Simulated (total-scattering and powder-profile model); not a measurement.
# Peak width and particle size: Rb₂Co₃S₄

Rb₂Co₃S₄ in the orthorhombic space group Ibam, a = 5.379 Å, b = 10.792 Å and c = 12.927 Å (computed by DFT). The scattering of X-rays by spheres cut from this crystal, 2, 2.4 and 3 nm across, was summed over all pairs of atoms (Debye's formula). The particles keep the crystal's positions; real surfaces would relax.

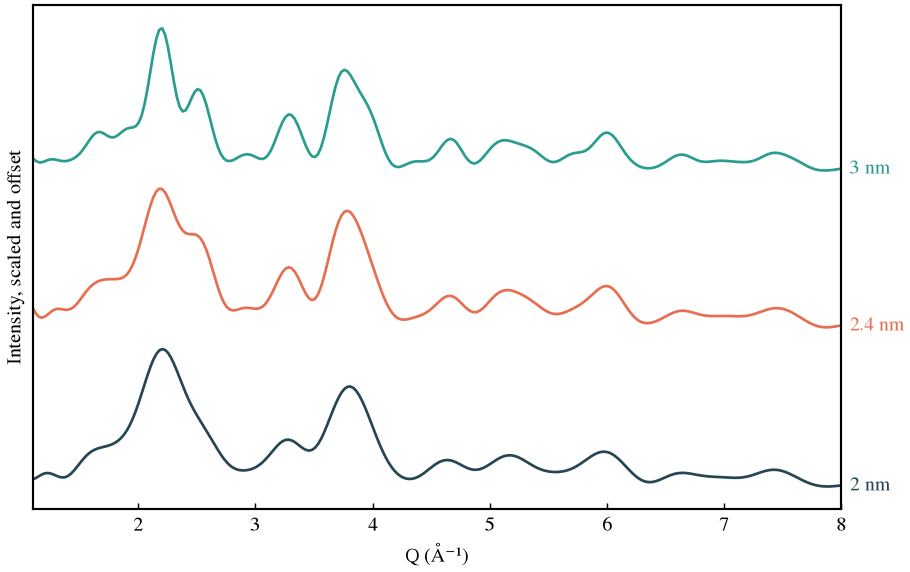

The strongest peak of the largest particle stands at 2.21 Å⁻¹. Its width at half height, counted from the valleys beside it, shrinks from 0.50 Å⁻¹ at 2 nm to 0.20 Å⁻¹ at 3 nm. A sphere of diameter D gives peaks about 7/D wide, 0.23 Å⁻¹ for 3 nm. The smallest particle has only 203 atoms, the largest 679. With so few, the lines of the crystal become broad humps. The structure is taken as given: this run doesn't tell whether it is the form that the compound takes at room conditions.
